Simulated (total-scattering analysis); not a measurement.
# Simulated diffraction from aqueous RbCl, 3.0 mol/kg

The sample is aqueous RbCl, 3.0 mol/kg at 300 K, 932 atoms in a periodic box. The method: classical molecular dynamics, Joung-Cheatham ions (J. Phys. Chem. B 112, 9020 (2008)); SPC/E water (Berendsen, Grigera and Straatsma, J. Phys. Chem. 91, 6269 (1987)). The density is 1.23 g/cm³. All curves are averages over 12.5 ps.

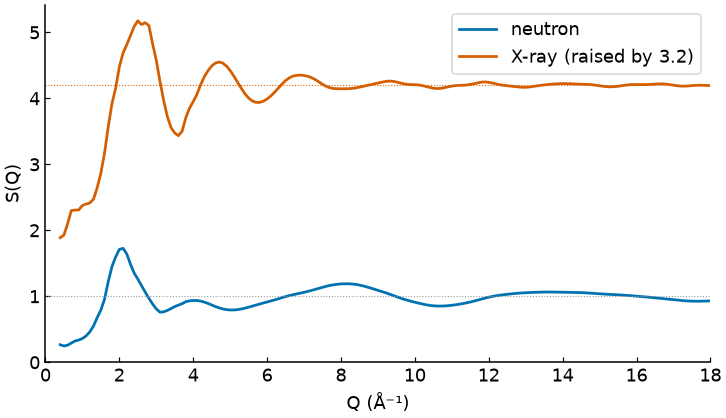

The X-ray curve is highest at Q = 2.50 Å⁻¹ (S ≈ 2.0), the neutron curve at 2.06 Å⁻¹ (S ≈ 1.7). The two differ because they weigh the pairs of atoms differently: O–O counts for 39 % with X-rays (at Q = 0, by the numbers of electrons) and 8 % with neutrons, H–H for 2 % and 44 %. For neutrons all hydrogen is taken as deuterium. The first clear peak of the X-ray curve, at 2.50 Å⁻¹, stands for a repeat length of 2π/Q = 2.51 Å. S(Q) may fall below zero in this (Faber–Ziman) form, because a smooth part from the difference between the atoms, ⟨f²⟩ − ⟨f⟩², is taken off first.

| pair (the largest shares) | share for X-rays at Q = 0 (%) | share for neutrons (%) |
| --- | --- | --- |
| H–H | 2.4 | 44.3 |
| O–H | 19.3 | 38.6 |
| O–O | 38.5 | 8.4 |
| Rb–O | 19.1 | 1.1 |
| Cl–O | 8.8 | 1.5 |
| Rb–H | 4.8 | 2.5 |

Cost of the run (LAMMPS, dynamics of 21800 steps in all, Rb4H150Cl4O75, 932 atoms): 87 s of wall time on 1 thread of Arm Neoverse V1, shared host.
